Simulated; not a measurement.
## Single-point calculation of InSb

System: InSb (Pmm2, 2 atoms in the cell).
Method: DFT, PBE, plane waves, PAW, no spin polarisation.

The structure derives from an entry of the Crystallography Open Database. Some settings of this run were made unusual or wrong on purpose.

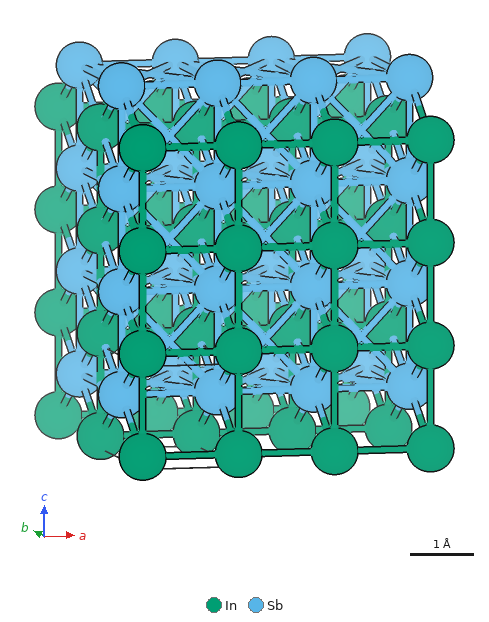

The input geometry (ball-and-stick view of the cell of the calculation, repeated 3 × 2 × 4, seen slightly off an axis). An atom can appear more than once, as a periodic image.

Input file:
```yaml
crystal:
  lattice:
    - [1.57777829, 0.0, 0.0]
    - [0.0, 2.85238632, 0.0]
    - [0.0, 0.0, 1.65552948]
  atoms:
    - { symbol: In, position: [0.0, 0.0, 0.1233087476253] }
    - { symbol: Sb, position: [0.0, 0.5, 0.6266912523747] }
basis:
  ecutwfc: 420
  ecutrho_ratio: 4
kpoints:
  mp_grid: { grid: [8, 4, 8] }
hamiltonian:
  xc: pbe
scf:
  occupations: { method: gaussian, width: 0.05 }
  max_iter: 100
output:
  forces: true
  stress: true
```

Run on 4 threads of Arm Neoverse V2, 24 GiB of memory available, shared host.

Launched with:
```bash
dft run input.yaml --threads 4 --pin off --max-ram 8192MiB --backend cpu --events-out ev --progress --plain --runs-dir out
```

Log:
```
Engine: dft, aarch64-unknown-linux-gnu
Pseudopotentials: kind: paw
Pseudopotential: In, paw, valence charge 13, recommended cutoff 420 eV (normal), In.paw
Pseudopotential: Sb, paw, valence charge 15, recommended cutoff 420 eV (normal), Sb.paw
Functional definition: PBE
  parameter kappa = 0.804
  parameter beta = 0.06672455060314922
  exchange = pbe_x(kappa = kappa, mu = beta*pi^2/3)
  correlation = pbe_c(beta = beta)
Crystal: 2 atoms, lattice volume = 7.451 Å³
Basis set: ecut = 420 eV, 149 PW (Γ), exchange–correlation on 24×40×24 points (8 copies of the dense FFT grid, shifted against one another)
Bands: 18, of which v1, the nominal top of the filled ones, is band 14 counted from 1 (13 counted from 0)
Symmetry: 4 space group operations
Space group: Pmm2 (ITA 25), of the structure as read, at distance tolerance 2.0e-5 Å
k-points: 75 of 256 (time reversal used)
Non-local potential: In, projectors of the file, l = 0: 2, l = 1: 2, l = 2: 2, l = 3: 2
Non-local potential: Sb, projectors of the file, l = 0: 2, l = 1: 2, l = 2: 2, l = 3: 2
PAW form: soft (Blöchl's): semilocal exchange-correlation on the pseudo side does not see the compensation charge
PAW one-centre angular grid: In, 590 points (default); XC on 64 Gauss nodes
PAW one-centre angular grid: Sb, 590 points (default); XC on 64 Gauss nodes
Initial density: superposition of atomic densities (neutral atoms: chi_scale 0, normalization atom), corrected by the library's trained network
Initial wavefunctions: pseudopotential atomic-orbital guess
Functional: x = pbe(κ = 0.804, μ = 0.2195149727645171), c = pbe(β = 0.06672455060314922)
SCF iter   1: F=—  HF=-11882.786308 eV  |F-HF|=—  |Δ(HF+E_count)|=         —  Δρ=1.05e0  dr2=3.89e1  ethr=1.77e-3  ⟨swp⟩=28.9  Hψ=21033  notcnv=0
preconditioner: auto → none  [metal: Δε(μ)=0.064 eV  Ē_g=40.089 eV  σ=0.050 eV  W_gap=0.48  n_scr=2 (ndim 8)  ℏωp=72.0 eV  f_vac=0.000  D(μ)=1.81/eV (n_scr^D=38)  sad-step TF]
SCF iter   2: F=—  HF=-11850.270154 eV  |F-HF|=—  |Δ(HF+E_count)|=    3.25e1  Δρ=5.42e-1  dr2=8.28e0  ethr=1.77e-3  ⟨swp⟩=13.0  Hψ=10103  notcnv=0  defer=47
SCF iter   3: F=—  HF=-11845.352532 eV  |F-HF|=—  |Δ(HF+E_count)|=    4.92e0  Δρ=1.47e-1  dr2=1.83e0  ethr=1.77e-3  ⟨swp⟩=10.8  Hψ=7870  notcnv=0  defer=48
SCF iter   4: F=—  HF=-11844.969051 eV  |F-HF|=—  |Δ(HF+E_count)|=   3.83e-1  Δρ=7.24e-2  dr2=4.47e-1  ethr=1.77e-3  ⟨swp⟩=10.0  Hψ=6181  notcnv=0  defer=56
SCF iter   5: F=—  HF=-11844.881343 eV  |F-HF|=—  |Δ(HF+E_count)|=   8.77e-2  Δρ=3.18e-2  dr2=9.13e-2  ethr=1.60e-3  ⟨swp⟩=6.6  Hψ=3514  notcnv=0  defer=27
SCF iter   6: F=—  HF=-11844.864938 eV  |F-HF|=—  |Δ(HF+E_count)|=   1.64e-2  Δρ=6.68e-3  dr2=3.14e-3  ethr=3.26e-4  ⟨swp⟩=8.6  Hψ=4586  notcnv=0  defer=31
SCF iter   7: F=—  HF=-11844.865714 eV  |F-HF|=—  |Δ(HF+E_count)|=   7.76e-4  Δρ=1.05e-3  dr2=3.61e-5  ethr=1.12e-5  ⟨swp⟩=6.1  Hψ=5575  notcnv=0  defer=16
SCF iter   8: F=—  HF=-11844.865629 eV  |F-HF|=—  |Δ(HF+E_count)|=   8.54e-5  Δρ=3.36e-4  dr2=3.82e-6  ethr=1.29e-7  ⟨swp⟩=7.4  Hψ=6382  notcnv=0  defer=15
SCF iter   9: F=—  HF=-11844.865628 eV  |F-HF|=—  |Δ(HF+E_count)|=   8.64e-7  Δρ=6.49e-5  dr2=1.24e-7  ethr=1.36e-8  ⟨swp⟩=5.6  Hψ=4620  notcnv=0  defer=14
SCF iter  10: F=-11844.865628 eV  HF=-11844.865628 eV  |F-HF|=6.98e-9  |Δ(HF+E_count)|=   4.39e-8  Δρ=1.46e-5  dr2=9.08e-9  ethr=3.57e-10  ⟨swp⟩=41.7  Hψ=29155  notcnv=0
SCF 1 converged in 10 iterations: F = -11844.865628 eV  dr2 = 9.08e-9
  Residual-converged pass: ⟨swp⟩=1.1  Hψ=1662  notcnv=0  max |occ|·‖R‖ = 4.7e-6 eV (tolerance 6.7e-6 eV)  dr2=9.08e-9  dr2_onsite=1.45e-9  max |Δocc| = 3.6e-7
  greatest PAW one-centre occupation: 1.169 electrons in one spin orbital (limit 2), on the Sb atom at site 1 (counted from 0), in its partial waves of l = 2
```

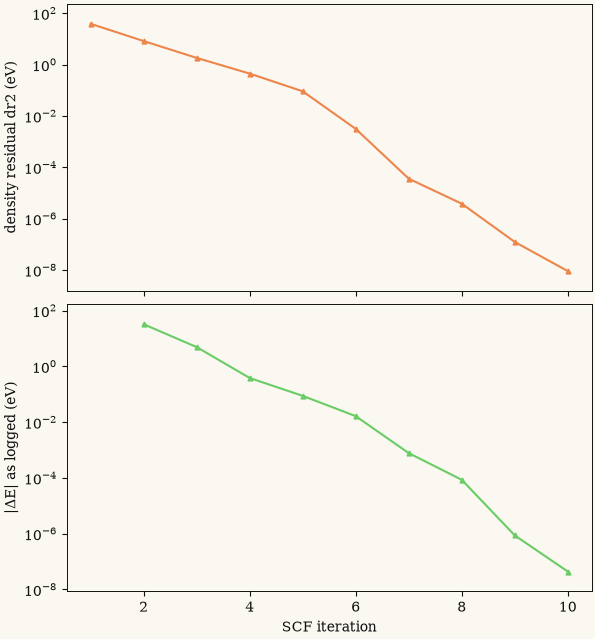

Convergence of the self-consistent field: density residual dr2 and size of the energy change against the SCF iteration. The residual falls at every step.

```
SCF converged after 10 iterations
Free energy (F): -11844.865628 eV
Harris-Foulkes:  -11844.865628 eV  (|F-HF|=6.98e-9)
Internal energy: -11844.865565 eV  (E = F + TS)
E sigma→0 (E₀):  -11844.865596 eV
Entropy (-TS):   -0.000063 eV (-0.032 meV/atom)
Fermi energy:    93.911144 eV
--- Per-component energies (eV) ---
  E_band       = 1698.561725
  E_kinetic    = 724.749914
  E_local      = 663.656423  (includes V_loc(G=0)·N_el)
  E_nonlocal   = 945.591692
  E_hartree    = 287.268700
  E_xc         = -413.945802
  E_vxc        = -269.156170  (∫ρ·V_xc dr)
  E_paw        = -8835.385819  (= ΣΔE_a)
  E_vpaw       = -940.817046  (= ΣTr[D̂ρ^β])
  E_aug_tail   = 0.000027  (compensation charges beyond the density's cutoff)
  E_ewald      = -5216.800700
  E_smearing   = -0.000063  (= −TS)
  E_closure    = -0.000000  (closes the sum)
  Σ components = -11844.865628   (vs F -11844.865628, Δ=0.00e0)
--- Forces (eV/Å), atoms counted from 1 ---
  atom   1  In     0.00000000     0.00000000     0.50900758
  atom   2  Sb    -0.00000000     0.00000000    -0.50899590
  max |Σ_I F_I| component: 1.17e-5 eV/Å
--- Stress (GPa, compression-positive) ---
     8215.633123       0.000000       0.000000
        0.000000    9141.524735       0.000000
        0.000000       0.000000    9098.428534
  P = ⅓ Tr σ = 8818.5288 GPa (88185.288 kbar)
```

What the run reported:

- outcome: converged
- space group (tolerance 0.01 Å): Pmm2 (25)
- electrons treated: 28
- free energy: −11844.8656 eV
- Fermi energy: 93.911 eV
- pressure: 8818.53 GPa
- largest force (length of the vector): 0.509 eV/Å
- wall time: 1.3 s (CPU time 4.5 s)
- peak memory: 0.28 GiB

The input was spoiled on purpose: a lattice far too small (`crystal.lattice`). The atoms are squeezed together and the pressure is enormous. The run converged all the same; its numbers are those of the faulty input and shouldn't be used.
